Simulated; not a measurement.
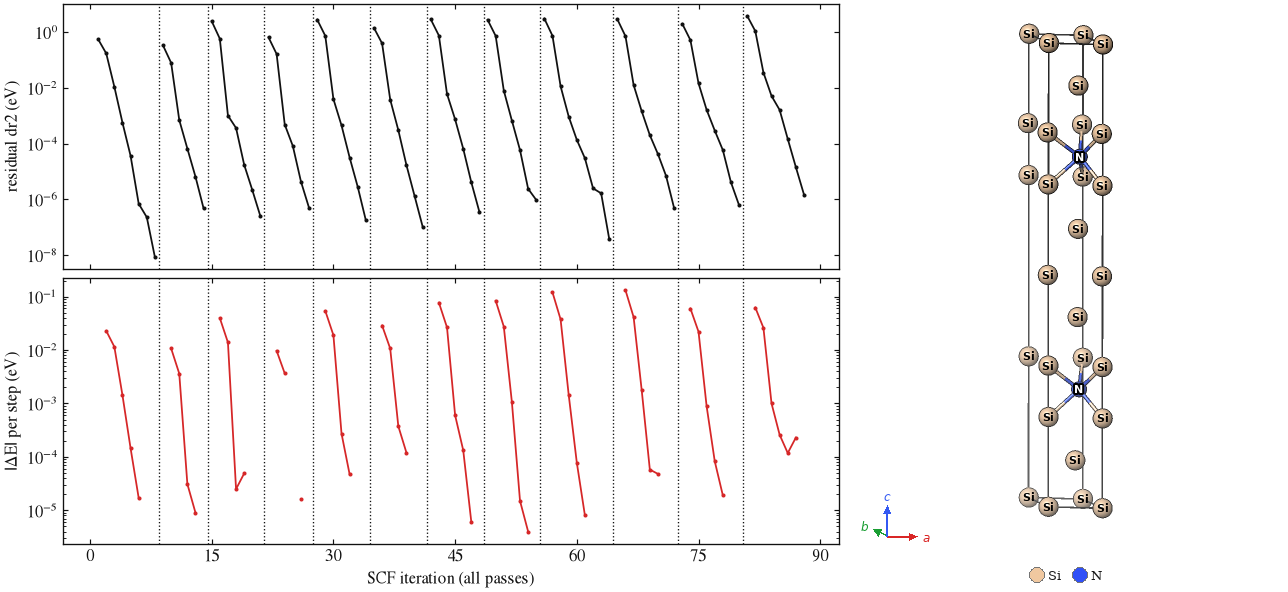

Beside the plot: the structure.

The plot shows the SCF iterations of a calculation: density residual dr2, step-to-step change of the Harris–Foulkes energy. Each stretch between dotted lines is the SCF of one geometry step of a relaxation. Energy differences below 3 × 10⁻⁶ eV aren't drawn. The starting density is a sum of atomic densities corrected by a trained network.

Program: an electronic-structure code.

```
crystal:
  lattice:
    - [2.7705486243, -0.0250765742, 0.0103479258]
    - [-1.4069912624, 2.349466219, -0.0033658322]
    - [0.0912409314, 0.018409229, 23.7711741294]
  atoms:
    - { symbol: Si, position: [-0.0017033017, -0.0094288292, 0.3047772445] }
    - { symbol: Si, position: [-0.0156646544, 0.0013879746, 0.8073770536] }
    - { symbol: Si, position: [0.6607052598, 0.327999905, 0.4046513985] }
    - { symbol: Si, position: [0.659606422, 0.2996038663, 0.904470495] }
    - { symbol: Si, position: [-0.0037509816, 0.0171225085, 0.4997665048] }
    - { symbol: Si, position: [0.0055421692, -0.0019058346, 0.0002427118] }
    - { symbol: Si, position: [0.619787903, 0.328682714, 0.0957285107] }
    - { symbol: Si, position: [0.6755448958, 0.348979815, 0.5946341048] }
    - { symbol: Si, position: [0.0120905237, 0.0183059213, 0.1935144144] }
    - { symbol: Si, position: [-0.0030410226, -0.0005088247, 0.6954399148] }
    - { symbol: "N", position: [0.6840287664, 0.3165277796, 0.2492911841] }
    - { symbol: "N", position: [0.7068540204, 0.3532330042, 0.750106463] }
basis:
  ecutwfc: 420
kpoints:
  mp_grid: { grid: [12, 12, 1] }
hamiltonian:
  xc: pbe
scf:
  occupations: { method: gaussian, width: 0.2 }
  lower_state_search: "off"
output:
  forces: true
  stress: true
  eigenvalues: true
relax:
  adjacent_minimum: "off"
  f_tol: 0.025
  max_steps: 60
  cell: { stress_tol: 0.25 }
```

Run as:
```bash
dft run input.yaml --threads 1 --pin off --max-ram 2560MiB --backend cpu --events-out ev --progress --plain --runs-dir out
```

### Did the calculation converge?

It did not finish: the time limit cut it off after 88 iterations in all. There are 12 passes, of 8, 6, 7, 6, 7, 7, 7, 7, 9, 8, 8 and 8 iterations. In pass 12, the residual is still falling at the last step (down to 1.5 × 10⁻⁶).

Timing: the PBE cell relaxation behind this (12 atoms in its input) was stopped at its time limit after 9.2 min of wall time on one thread of Intel Xeon at 2.7 GHz, with a peak memory of 0.61 GiB. The host was shared with other jobs. The program was a development build.
